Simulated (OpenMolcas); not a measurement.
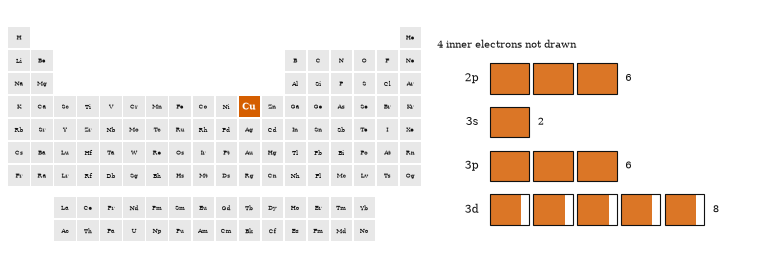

Left, the place of copper in the periodic table; right, the outer shells of the leading configuration of the lowest level: a box for each of the 2l + 1 orbitals, shaded by the share of the shell that is filled, with the electron count at the right.

## Multiconfigurational calculation for Cu³⁺

System: Cu³⁺, among 5 point charges of −2 e at 1.92 Å, square pyramid (C4v), axial distortion 0.87, whose field is part of the energies.
Method: state-averaged CASSCF, active space 8 electrons in the shell 3d, basis ANO-RCC-VDZP, DKH2 scalar Hamiltonian, spin-orbit coupling by RASSI with atomic mean-field integrals (OpenMolcas).

**Output (extracts)**
```
--- SEWARD ---
Basis set label: CU.ANO-RCC...5S4P2D1F.

      Electronic valence basis set:
      ------------------
      Associated Effective Charge  29.000000 au
      Associated Actual Charge     29.000000 au
      Nuclear Model: Point charge

      Shell  nPrim  nBasis  Cartesian Spherical Contaminant
         s      21       5        X
         p      15       4        X
         d      10       2                 X
         f       6       1                 X
                  Relativistic Douglas-Kroll-Hess integrals:
                    - DKH order of Hamiltonian: 2
                    - DKH order of Properties : 0
                  Atomic mean-field integrals
--- RASSCF ---
Wave function specifications:
      -----------------------------

      Number of closed shell electrons          18
      Number of electrons in active shells       8
      Max number of holes in RAS1 space          0
      Max nr of electrons in RAS3 space          0
      Number of inactive orbitals                9
      Number of active orbitals                  5
      Number of secondary orbitals              20
      Spin quantum number                      1.0
      State symmetry                             1
Orbital specifications:
      -----------------------

      Symmetry species                           1
                                                 a
      Frozen orbitals                            0
      Inactive orbitals                          9
      Active orbitals                            5
      RAS1 orbitals                              0
      RAS2 orbitals                              5
      RAS3 orbitals                              0
      Secondary orbitals                        20
      Deleted orbitals                           0
      Number of basis functions                 34
      Number of CSFs                            10
      Number of root(s) required                10
      Iter CI   SX   CI       RASSCF       Energy    max ROT     max BLB   max BLB  Level Ln srch  Step   QN
          iter iter root      energy       change     param      element    value   shift minimum  type update
 Nr of preliminary CI iterations:   1
      Total energies have been shifted. Add                -1000.00 au
        1   1    8    0  -658.99335883    0.00E+00   1.53E-01*  14  27 1  7.95E-01*  0.00   0.00    SX    NO
        2   1    9    0  -659.31900406   -3.26E-01*  7.86E-02    9  22 1  4.79E-01*  0.14   0.00    SX    NO
        3   1    8    0  -659.37723925   -5.82E-02* -6.20E-02    8  21 1 -2.72E-01*  0.00   0.00    SX    NO
        4   1    9    0  -659.39806280   -2.08E-02* -5.09E-02    9  22 1  2.22E-01*  0.03   0.00    SX    NO
        5   1    8    0  -659.40764008   -9.58E-03* -2.08E-02    9  22 1 -1.83E-01*  0.00   0.55    LS   YES
        6   1    8    0  -659.43144298   -2.38E-02*  2.67E-03   14  27 1  1.80E-02*  0.00   1.11    QN   YES
        7   1    7    0  -659.43169742   -2.54E-04* -7.07E-04   12  25 1 -1.06E-03*  0.00   0.97    QN   YES
        8   1    6    0  -659.43169941   -2.00E-06* -2.37E-04   12  25 1 -2.23E-04*  0.00   1.30    QN   YES
        9   1    5    0  -659.43169958   -1.64E-07* -7.28E-06    7  20 1 -3.01E-05   0.00   1.03    QN   YES
       10   1    4    0  -659.43169958   -1.02E-09   1.44E-06   13  32 1 -4.90E-06   0.00   1.04    QN   YES
      Convergence after 10 iterations
       11   1    4    0  -659.43169958   -3.68E-11   1.44E-06   12  31 1  8.71E-07   0.00   1.04    QN   YES
      Natural orbitals and occupation numbers for root  1
      sym 1:   2.000000   2.000000   1.000000   2.000000   1.000000
      Natural orbitals and occupation numbers for root  2
      sym 1:   2.000000   1.147823   1.852177   1.852177   1.147823
      Natural orbitals and occupation numbers for root  3
      sym 1:   2.000000   1.852177   1.852177   1.147823   1.147823
::    RASSCF root number  1 Total energy:  -1659.47496290
::    RASSCF root number  2 Total energy:  -1659.46830964
::    RASSCF root number  3 Total energy:  -1659.46830964
::    RASSCF root number  4 Total energy:  -1659.46011965
::    RASSCF root number  5 Total energy:  -1659.45537716
::    RASSCF root number  6 Total energy:  -1659.45452103
::    RASSCF root number  7 Total energy:  -1659.45452103
::    RASSCF root number  8 Total energy:  -1659.37281230
::    RASSCF root number  9 Total energy:  -1659.35403122
::    RASSCF root number 10 Total energy:  -1659.35403122
--- RASSCF ---
Wave function specifications:
      -----------------------------

      Number of closed shell electrons          18
      Number of electrons in active shells       8
      Max number of holes in RAS1 space          0
      Max nr of electrons in RAS3 space          0
      Number of inactive orbitals                9
      Number of active orbitals                  5
      Number of secondary orbitals              20
      Spin quantum number                      0.0
      State symmetry                             1
Orbital specifications:
      -----------------------

      Symmetry species                           1
                                                 a
      Frozen orbitals                            0
      Inactive orbitals                          9
      Active orbitals                            5
      RAS1 orbitals                              0
      RAS2 orbitals                              5
      RAS3 orbitals                              0
      Secondary orbitals                        20
      Deleted orbitals                           0
      Number of basis functions                 34
      Number of CSFs                            15
      Number of root(s) required                15
      Iter CI   SX   CI       RASSCF       Energy    max ROT     max BLB   max BLB  Level Ln srch  Step   QN
          iter iter root      energy       change     param      element    value   shift minimum  type update
 Nr of preliminary CI iterations:   1
      Total energies have been shifted. Add                -1000.00 au
        1   1    8    0  -659.33549297    0.00E+00  -3.25E-03   10  23 1 -1.24E-02*  0.00   0.00    SX    NO
        2   1    8    0  -659.33557279   -7.98E-05* -2.15E-03    7  22 1 -1.16E-02*  0.00   0.00    SX    NO
        3   1    8    0  -659.33558977   -1.70E-05* -2.01E-03    7  22 1  8.65E-03*  0.00   0.00    SX    NO
        4   1    7    0  -659.33560185   -1.21E-05* -1.77E-03    7  22 1 -7.92E-03*  0.00   0.00    SX    NO
        5   1    7    0  -659.33561154   -9.70E-06* -8.30E-04    7  22 1  7.00E-03*  0.00   0.53    LS   YES
        6   1    5    0  -659.33564733   -3.58E-05*  5.73E-06   10  23 1 -3.00E-05   0.00   1.00    QN   YES
        7   1    4    0  -659.33564733   -1.13E-09   2.07E-06    9  20 1 -2.95E-06   0.00   1.08    QN   YES
      Convergence after  7 iterations
        8   1    4    0  -659.33564733   -3.23E-11   2.07E-06   11  24 1  9.77E-07   0.00   1.08    QN   YES
      Natural orbitals and occupation numbers for root  1
      sym 1:   1.878842   1.750473   1.595230   1.878842   0.896613
      Natural orbitals and occupation numbers for root  2
      sym 1:   2.000000   1.190663   1.809337   1.809337   1.190663
      Natural orbitals and occupation numbers for root  3
      sym 1:   1.391522   2.000000   1.608478   1.608478   1.391522
::    RASSCF root number  1 Total energy:  -1659.39058189
::    RASSCF root number  2 Total energy:  -1659.38283340
::    RASSCF root number  3 Total energy:  -1659.38095629
::    RASSCF root number  4 Total energy:  -1659.38095629
::    RASSCF root number  5 Total energy:  -1659.37248136
::    RASSCF root number  6 Total energy:  -1659.35411073
::    RASSCF root number  7 Total energy:  -1659.35132806
::    RASSCF root number  8 Total energy:  -1659.33454491
::    RASSCF root number  9 Total energy:  -1659.33454491
::    RASSCF root number 10 Total energy:  -1659.32479030
::    RASSCF root number 11 Total energy:  -1659.32181098
::    RASSCF root number 12 Total energy:  -1659.32120149
::    RASSCF root number 13 Total energy:  -1659.32120149
::    RASSCF root number 14 Total energy:  -1659.32090956
::    RASSCF root number 15 Total energy:  -1659.14245831
--- RASSI ---
SPIN-FREE ENERGIES:
  (Shifted by EMIN (a.u.) =      -1659.4749629020)

 SF State       Relative EMIN(au)   Rel lowest level(eV)    D:o, cm**(-1)      L_eff

     1             0.0000000000        0.0000000000              0.0000         3.0
     2             0.0066532594        0.1810444121           1460.2217         3.0
     3             0.0066532594        0.1810444121           1460.2217         3.0
     4             0.0148432563        0.4039055805           3257.7182         3.0
     5             0.0195857432        0.5329552242           4298.5738         2.9
     6             0.0204418727        0.5562516925           4486.4725         3.0
     7             0.0204418727        0.5562516925           4486.4725         3.0
    11             0.0843810105        2.2961242686          18519.4912         2.2
    12             0.0921295041        2.5069715198          20220.0889         2.2
    13             0.0940066154        2.5580503213          20632.0673         2.1
    14             0.0940066154        2.5580503213          20632.0673         2.1
     8             0.1021506023        2.7796594937          22419.4658         1.1
    15             0.1024815417        2.7886648146          22492.0986         2.1
    16             0.1208521724        3.2885551407          26523.9860         4.0
    10             0.1209316867        3.2907188355          26541.4374         1.0
     9             0.1209316867        3.2907188355          26541.4374         1.0
    17             0.1236348395        3.3642753722          27134.7108         3.9
    18             0.1404179935        3.8209682580          30818.1874         4.0
    19             0.1404179935        3.8209682580          30818.1874         4.0
    20             0.1501726053        4.0864047677          32959.0772         3.9
    21             0.1531519246        4.1674761755          33612.9622         3.9
    22             0.1537614166        4.1840612966          33746.7302         4.0
    23             0.1537614166        4.1840612966          33746.7302         4.0
    24             0.1540533385        4.1920048957          33810.7997         4.0
    25             0.3325045870        9.0479107456          72976.3217         0.1
     Dipole printing threshold changed to   1.00000000E+00

++ Dipole transition strengths (spin-free states):
   -----------------------------------------------
     for osc. strength at least  1.00000000E+00

  ( Max oscillator strength is only    1.5095155734656977E-005 )
--
Eigenvalues of complex Hamiltonian:
   -----------------------------------
  (Shifted by EMIN (a.u.) =      -1659.4749629020)

 SO State       Relative EMIN(au)   Rel lowest level(eV)    D:o, cm**(-1)     J-value

     1            -0.0030592054        0.0000000000              0.0000         2.9
     2            -0.0030592054        0.0000000000              0.0000         2.9
     3            -0.0030573048        0.0000517158              0.4171         3.3
     4             0.0011007629        0.1131985038            913.0075         2.0
     5             0.0014947148        0.1239184790            999.4699         1.7
     6             0.0075612015        0.2889959932           2330.9099         2.2
     7             0.0075612015        0.2889959932           2330.9099         2.2
     8             0.0088131277        0.3230626405           2605.6759         2.9
     9             0.0118968203        0.4069741905           3282.4682         2.8
    10             0.0121757225        0.4145635056           3343.6802         1.6
    11             0.0124528454        0.4221044032           3404.5016         3.2
    12             0.0124528454        0.4221044032           3404.5016         3.2
    13             0.0134990503        0.4505730901           3634.1171         3.7
    14             0.0182021515        0.5785509935           4666.3285         2.8
    15             0.0182021515        0.5785509935           4666.3285         2.8
    16             0.0211261350        0.6581166379           5308.0687         2.9
    17             0.0217028401        0.6738095822           5434.6408         2.3
    18             0.0247692316        0.7572503463           6107.6359         1.4
    19             0.0254999543        0.7771343241           6268.0110         1.9
    20             0.0254999543        0.7771343241           6268.0110         1.9
    21             0.0265779582        0.8064683049           6504.6055         2.0
    22             0.0838124763        2.3638988824          19066.1303         2.0
    23             0.0915064622        2.5732629044          20754.7650         1.3
    24             0.0916063394        2.5759807018          20776.6855         1.8
    25             0.0916063394        2.5759807018          20776.6855         1.8
    26             0.1006919951        2.8232139890          22770.7565         1.1
    27             0.1027971355        2.8804977772          23232.7814         1.8
    28             0.1044076206        2.9243213096          23586.2420         1.5
    29             0.1044076206        2.9243213096          23586.2420         1.5
    30             0.1199183596        3.3463900183          26990.4557         1.1
    31             0.1209732588        3.3750952880          27221.9793         1.0
    32             0.1209972659        3.3757485543          27227.2483         1.6
    33             0.1216244665        3.3928155537          27364.9029         1.2
    34             0.1216244665        3.3928155537          27364.9029         1.2
    35             0.1225584585        3.4182307695          27569.8905         1.1
    36             0.1231098944        3.4332361047          27690.9167         1.0
    37             0.1246206430        3.4743456697          28022.4877         1.4
    38             0.1405903560        3.9089036988          31527.4345         2.8
    39             0.1405903560        3.9089036988          31527.4345         2.8
    40             0.1504191643        4.1763591973          33684.6086         3.4
    41             0.1533247547        4.2554243389          34322.3120         3.5
Weights of the five most important spin-orbit-free states for each spin-orbit state.

 SO State  Total energy (au)           Spin-free states, spin, and weights
 -------------------------------------------------------------------------------------------------------
    1        -0.003059       1 1.0  0.7894    2 1.0  0.0925    3 1.0  0.0636    4 1.0  0.0500    5 1.0  0.0029
    2        -0.003059       1 1.0  0.7894    3 1.0  0.0925    2 1.0  0.0636    4 1.0  0.0500    5 1.0  0.0029
    3        -0.003057       1 1.0  0.8104    3 1.0  0.0824    2 1.0  0.0824    7 1.0  0.0120    6 1.0  0.0120
    4         0.001101       2 1.0  0.4779    3 1.0  0.4779    5 1.0  0.0214    6 1.0  0.0107    7 1.0  0.0107
    5         0.001495       3 1.0  0.4789    2 1.0  0.4789    6 1.0  0.0206    7 1.0  0.0206   16 0.0  0.0012
    6         0.007561       3 1.0  0.7611    1 1.0  0.1250    5 1.0  0.0557    4 1.0  0.0426    7 1.0  0.0092
    7         0.007561       2 1.0  0.7611    1 1.0  0.1250    5 1.0  0.0557    4 1.0  0.0426    6 1.0  0.0092
    8         0.008813       2 1.0  0.3199    3 1.0  0.3199    4 1.0  0.1508    6 1.0  0.1035    7 1.0  0.1035
    9         0.011897       4 1.0  0.6015    2 1.0  0.1519    3 1.0  0.1519    6 1.0  0.0471    7 1.0  0.0471
   10         0.012176       3 1.0  0.3690    2 1.0  0.3690    1 1.0  0.1872    6 1.0  0.0357    7 1.0  0.0357
   11         0.012453       4 1.0  0.4784    7 1.0  0.1724    6 1.0  0.1590    5 1.0  0.0827    1 1.0  0.0567
   12         0.012453       4 1.0  0.4784    6 1.0  0.1724    7 1.0  0.1590    5 1.0  0.0827    1 1.0  0.0567
```

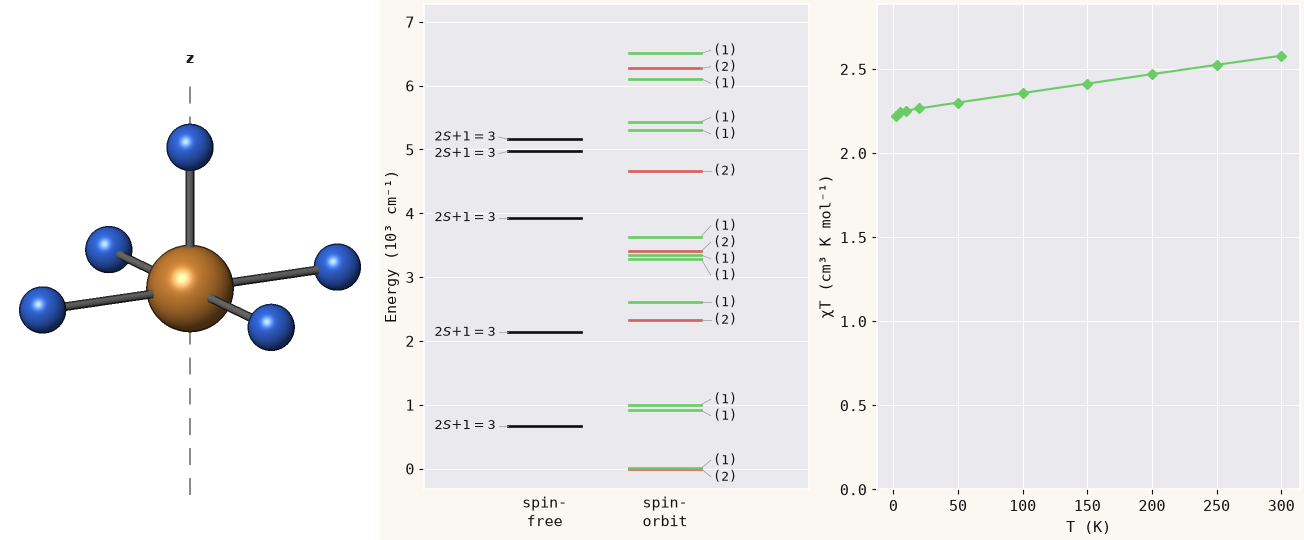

Cu³⁺ (3d⁸) among 5 point charges of −2 e at 1.92 Å, arranged as: square pyramid (C4v), axial distortion 0.87, with its levels and susceptibility. Labels give the representation in O, Td, D4 or D3 as the site allows (double group for half-integer spin) where it could be assigned and, in brackets, the degeneracy; spin-free states, where drawn, share the zero of the spin-orbit levels. Powder susceptibility by Van Vleck's formula. The ground level is doubly degenerate, 100 % from states of spin multiplicity 3. Its principal g values are 0.00, 0.00 and 5.48, easy-axis. The next level lies at 0.42 cm⁻¹. χT is 2.22 cm³ K mol⁻¹ at 2 K and 2.58 at 300 K, an effective moment of 4.54 μB.

**Input file**
```
&GATEWAY
Coord
1

Cu 0.0 0.0 0.0
Basis=ANO-RCC-VDZP
Group=NoSym
NoMove
AngMom=0.0 0.0 0.0
AMFI
XField
5 Angstrom 0
1.920000 0.000000 0.000000 -2.000000
0.000000 1.920000 0.000000 -2.000000
-1.920000 0.000000 0.000000 -2.000000
0.000000 -1.920000 0.000000 -2.000000
0.000000 0.000000 1.670400 -2.000000
&SEWARD
&RASSCF
FileOrb=start.orb
Symmetry=1
Spin=3
nActEl=8 0 0
Inactive=9
Ras2=5
CIRoot=10 10 1
SDav=10
CIMx=300
Iter=120 100
PrWF=0.3
OrbListing=Nothing
MaxOrb=0
>>> COPY $Project.JobIph JOB001
&RASSCF
FileOrb=start.orb
Symmetry=1
Spin=1
nActEl=8 0 0
Inactive=9
Ras2=5
CIRoot=15 15 1
SDav=15
CIMx=300
Iter=120 100
PrWF=0.3
OrbListing=Nothing
MaxOrb=0
>>> COPY $Project.JobIph JOB002
&RASSI
NrOfJobIphs=2 10 15
1 2 3 4 5 6 7 8 9 10
1 2 3 4 5 6 7 8 9 10 11 12 13 14 15
IphNames
JOB001
JOB002
EJob
SpinOrbit
DIPRint=1.0
SOCoupling=1000.0
Subsets=2
Property=9
'ANGMOM' 1 'ANGMOM' 2 'ANGMOM' 3 'MLTPL  1' 1 'MLTPL  1' 2 'MLTPL  1' 3
'AMFI' 1 'AMFI' 2 'AMFI' 3
SOProperty=3
'ANGMOM' 1 'ANGMOM' 2 'ANGMOM' 3
```

The file start.orb holds starting orbitals from an earlier step. A driver script formed the levels outside the program, from RASSI's spin-orbit matrix and the active-space energies, averaged over the components of each term or state.

Run as:
```bash
OMP_NUM_THREADS=1 MOLCAS_MEM=1689 MOLCAS_PROJECT=a pymolcas a.inp > a.log  # once for each step of the input, in one work folder
```

**Summary**

| quantity | value |
| --- | --- |
| outcome | converged |
| energy of the lowest spin-free term | −1659.47496 hartree |
| energy of the lowest spin-orbit level | −1659.47802 hartree |
| largest spread among components of a term | 0.0 cm⁻¹ |
| hardware | 1 thread of Arm Neoverse V2, 24 GiB of memory available, shared host |
| wall time | 4.7 s |

**Notes**

Without dynamic correlation the splittings between terms come out too large, often by 20 to 50 %. Caveats: point charges lack covalency, field too small at true ligand charges.
